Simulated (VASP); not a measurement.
# Neighbours in DyN, shell by shell

DyN (space group Fm3̄m, No. 225), a = 4.768 Å. The picture shows the structure after relaxing cell and atoms with LDA in VASP.

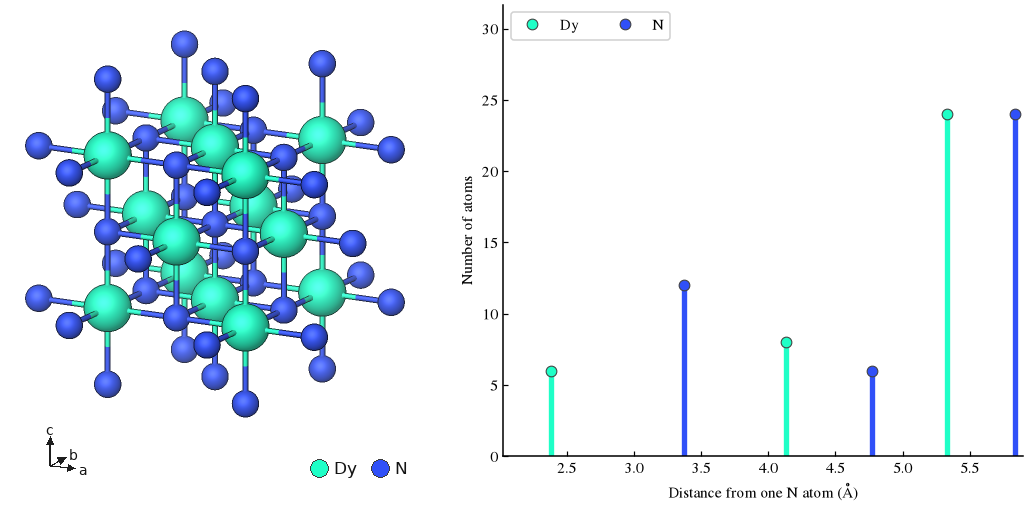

Counting outward from one N, the atoms come in shells: 6 Dy at 2.38 Å, 12 N at 3.37 Å, 8 Dy at 4.13 Å and 6 N at 4.77 Å. A pair distribution function has its peaks at these distances, each broadened by the atoms' motion. The nearest other N atoms lie 3.37 Å away, 1.41 times as far as the first shell.

| distance (Å) | element | atoms |
| --- | --- | --- |
| 2.384 | Dy | 6 |
| 3.372 | N | 12 |
| 4.130 | Dy | 8 |
| 4.768 | N | 6 |
| 5.331 | Dy | 24 |
| 5.840 | N | 24 |

The run (VASP, cell relaxation, LDA, spin-polarised, DyN, 2 atoms, k-mesh 8×8×8, cutoff 520 eV) took 4.9 min on 4 MPI ranks of AMD EPYC 7R43 (Zen 3), shared host.
